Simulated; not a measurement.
**H₂Cl (doublet): correlated methods under varied settings at distance H1–H2 along a hydrogen transfer = 0.995 Å**

Aim: run H₂Cl (doublet) at one geometry under a spread of methods and options, and see what each costs and gives.

Method: the settings change from run to run; program: unnamed code, Gaussian basis.

6 further runs of the same task are left out: 1 for a mislabelled method, 3 that didn't finish, 2 set aside as unsound or not needed.

## (1) The system

The geometry derives from fragments relaxed apart (PBE0/def2-TZVP) and kept rigid, so it is no stationary point. A hydrogen atom is moved between rigid fragments.

3 atoms, charge 0, spin multiplicity 2.

Atoms are counted from 1 here; the program's logs count them from 0.

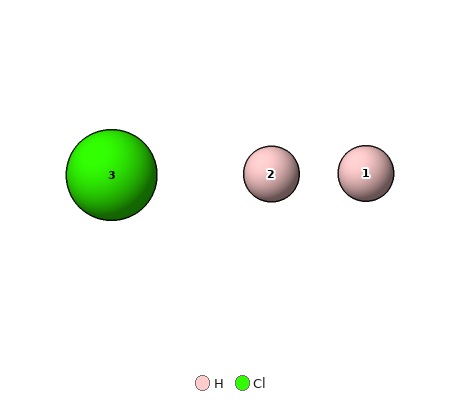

The geometry (hydrogen pink, chlorine green); atoms are numbered from 1 in the order of the file.

## (2) CCSD on ROHF/def2-mTZVP

File in.yaml:

```yaml
crystal:
  periodic: [false, false, false]
  atoms:
    - {symbol: H, position_ang: [0.000000, 0.000000, -1.224333]}
    - {symbol: H, position_ang: [0.000000, 0.000000, -0.229333]}
    - {symbol: Cl, position_ang: [0.000000, 0.000000, 1.453667]}
basis:
  gaussian: {orbitals: def2-mTZVP}
magnetization: {spin_polarized: false, initial_magnetization: 1}
correlation: {method: ccsd, electrons: valence}
```

Launch:

```
$ dft run in.yaml --threads 1 --pin off --events-out ev --progress --plain --max-ram 2393MiB
```

Standard output, shortened:

```text
Functional definition: HF
  name "HF"
  cite "Fock, Z. Phys. 61, 126 (1930) doi:10.1007/BF01340294"
  parent pbe
[...]
259 factors; integrals over basis functions are off by at most 7.8e-4 eV
[...]
mean field -12532.19275708 eV, -460.5495891972 hartree, gradient 2.9e-6 eV, S^2 0.750000; 7 other end points of the search recorded, 0 dependent functions left out
[...]
determinant -12532.19275708 eV, -460.5495891972 hartree, with singles and doubles -12537.12432241 eV, -460.7308208806 hartree
determinant -12531.48395591 eV, -460.5235412348 hartree, with singles and doubles -12536.03118594 eV, -460.6906488561 hartree
5 core orbitals not correlated: weight in the atoms' cores, before any rotation towards them, 1.000 or more for the frozen orbitals, at most 0.000 for the correlated occupied ones
reference -12532.19275708 eV, -460.5495891972 hartree; 5, 4 occupied and 18, 19 virtual orbitals, 259 factors
second order -4.08932018 eV of doubles, -0.14399113 eV of singles
cycle   1  -4.93135612 eV  change    2.1e-4 eV  update   4.4e-4
[...]
cycle   7  -4.93140515 eV  change   -1.4e-6 eV  update   1.4e-6
Total energy: -12537.12416222 eV, -460.7308149937 hartree
```

Run time: 0.45 s. Hardware: 1 thread of Intel Xeon 6975P-C, shared host.

From the report: correlation -4.9314 eV; T1 0.034; largest double amplitude 0.08.

## (3) CCSD on ROHF/aug-cc-pVDZ

in.yaml, as its differences from that of step 2:

```diff
@@ -7,4 +7,6 @@
 basis:
-  gaussian: {orbitals: def2-mTZVP}
+  gaussian: {orbitals: aug-cc-pVDZ, fitting: {mean_field: def2-universal-jkfit}}
 magnetization: {spin_polarized: false, initial_magnetization: 1}
-correlation: {method: ccsd, electrons: valence}
+correlation: {method: ccsd, electrons: all, diis_vectors: 1}
+scf: {omitted_lower_state_checks: [cluster_reference]}
+output: {forces: true}
```

Launched as before.

Standard output, shortened:

```text
Functional definition: HF
  name "HF"
  cite "Fock, Z. Phys. 61, 126 (1930) doi:10.1007/BF01340294"
  parent pbe
[...]
164 factors; integrals over basis functions are off by at most 3.9e-1 eV
[...]
mean field -12532.27749722 eV, -460.5527033400 hartree, gradient 1.1e-6 eV, S^2 0.750000; 7 other end points of the search recorded, 0 dependent functions left out
reference -12532.27749722 eV, -460.5527033400 hartree; 10, 9 occupied and 35, 36 virtual orbitals, 164 factors
second order -4.81493069 eV of doubles, -0.14872193 eV of singles
cycle   1  -5.42791585 eV  change   -4.6e-1 eV  update   5.9e-2
[...]
cycle  18  -5.64284200 eV  change    1.8e-7 eV  update   3.8e-7
[...]
Total energy: -12537.92033922 eV, -460.7600739587 hartree
Atom 0 at     0.000000     0.000000    -1.224333 Å, force     0.000000    -0.000000     2.104672 eV/Å
Atom 1 at     0.000000     0.000000    -0.229333 Å, force    -0.000000    -0.000000    -1.457018 eV/Å
Atom 2 at     0.000000     0.000000     1.453667 Å, force    -0.000000     0.000000    -0.647654 eV/Å
Dipole moment:    -0.000000    -0.000000    -0.257646 e Å
Checks for a lower state left out: cluster_reference
```

It took 3 s on 1 thread of Intel Xeon 6975P-C, shared host.

From the report: correlation -5.6428 eV; T1 0.022; largest double amplitude 0.08.

## (4) BCCD on UHF/def2-SVP

File in.yaml:

```yaml
crystal:
  periodic: [false, false, false]
  atoms:
    - {symbol: H, position_ang: [0.000000, 0.000000, -1.224333]}
    - {symbol: H, position_ang: [0.000000, 0.000000, -0.229333]}
    - {symbol: Cl, position_ang: [0.000000, 0.000000, 1.453667]}
basis:
  gaussian: {orbitals: def2-SVP}
magnetization: {spin_polarized: true, initial_magnetization: 1}
correlation: {method: bccd, electrons: all}
```

Same command.

Standard output, shortened:

```text
Functional definition: HF
  name "HF"
  cite "Fock, Z. Phys. 61, 126 (1930) doi:10.1007/BF01340294"
  parent pbe
[...]
264 factors; integrals over basis functions are off by at most 1.4e-3 eV
[...]
mean field -12528.41684819 eV, -460.4108271052 hartree, gradient 1.7e-6 eV, S^2 0.813913; 7 other end points of the search recorded, 0 dependent functions left out
determinant -12528.41684819 eV, -460.4108271052 hartree, with singles and doubles -12533.27551163 eV, -460.5893796931 hartree
determinant -12527.51883981 eV, -460.3778259058 hartree, with singles and doubles -12532.34732081 eV, -460.5552693096 hartree
reference -12528.41684819 eV, -460.4108271052 hartree; 10, 9 occupied and 18, 19 virtual orbitals, 264 factors
second order -4.17803968 eV of doubles, -0.00000000 eV of singles
cycle   1  -4.85555787 eV  change    3.1e-3 eV  update   4.2e-3
[...]
cycle   7  -4.85397847 eV  change   -1.1e-5 eV  update   5.8e-6
Total energy: -12533.27082666 eV, -460.5892075237 hartree
```

Run time: 0.66 s. Hardware: 1 thread of Intel Xeon 6975P-C, shared host.

From the report: ⟨S²⟩ of the determinant 0.814 (pure doublet: 0.75); correlation -4.8540 eV; largest double amplitude 0.09.

## (5) NEVPT2(3,8)/aug-cc-pVDZ

File in.yaml:

```yaml
crystal:
  periodic: [false, false, false]
  atoms:
    - {symbol: H, position_ang: [0.000000, 0.000000, -1.224333]}
    - {symbol: H, position_ang: [0.000000, 0.000000, -0.229333]}
    - {symbol: Cl, position_ang: [0.000000, 0.000000, 1.453667]}
basis:
  gaussian: {orbitals: aug-cc-pVDZ}
magnetization: {spin_polarized: false, initial_magnetization: 1}
correlation: {method: sc_nevpt2, electrons: outside_noble_gas, active_space: {window: {electrons: 3, orbitals: 8}}}
accuracy: high
```

The command is unchanged.

Standard output, shortened:

```text
Functional definition: HF
  name "HF"
  cite "Fock, Z. Phys. 61, 126 (1930) doi:10.1007/BF01340294"
  parent pbe
[...]
761 factors; integrals over basis functions are off by at most 4.0e-9 eV
[...]
mean field -12532.27764674 eV, -460.5527088348 hartree, gradient 1.2e-8 eV, S^2 0.750000; 7 other end points of the search recorded, 0 dependent functions left out
reference -12532.27764674 eV, -460.5527088348 hartree; 10, 9 occupied and 35, 36 virtual orbitals, 761 factors
state -12533.60193596 eV, -460.6013755661 hartree
state -12533.60193596 eV, -460.6013755661 hartree; corrected -12537.27102653 eV, -460.7362121575 hartree
state -12533.08897172 eV, -460.5825244779 hartree
state -12533.08897172 eV, -460.5825244779 hartree; corrected -12536.97799705 eV, -460.7254435226 hartree
state -12533.60193596 eV, -460.6013755661 hartree; corrected -12537.27102653 eV, -460.7362121575 hartree
the orbitals are reached from a further start. From the first start the search ends at -12533.08884745 eV, -460.5825199110 hartree
Total energy: -12537.27102653 eV, -460.7362121575 hartree
```

Run time: 4.8 s. Hardware: 1 thread of Intel Xeon 6975P-C, shared host.

From the report: 102 determinants; active occupations 1.94, 1.00, 0.05, 0.01, 0.00, 0.00, 0.00, 0.00.

## (6) The runs in one table

```tsv
level	correlated	functions	energy (eV)	time
CCSD on ROHF/def2-mTZVP	valence	28	-12537.1242	0.45 s
CCSD on ROHF/aug-cc-pVDZ	all	45	-12537.9203	3 s
BCCD on UHF/def2-SVP	all	28	-12533.2708	0.66 s
NEVPT2(3,8)/aug-cc-pVDZ	outside noble gas	45	-12537.2710	4.8 s
```

## (7) Summary of results

| quantity | value |
| --- | --- |
| runs | 4 |
| quickest | CCSD on ROHF/def2-mTZVP, 0.45 s |
| slowest | NEVPT2(3,8)/aug-cc-pVDZ, 4.8 s |

Total energies in different bases, with other cores or another treatment of relativity can't be set against each other. NEVPT2(3,8)/aug-cc-pVDZ took 11 times as long as CCSD on ROHF/def2-mTZVP; the jobs differ in more than the method.
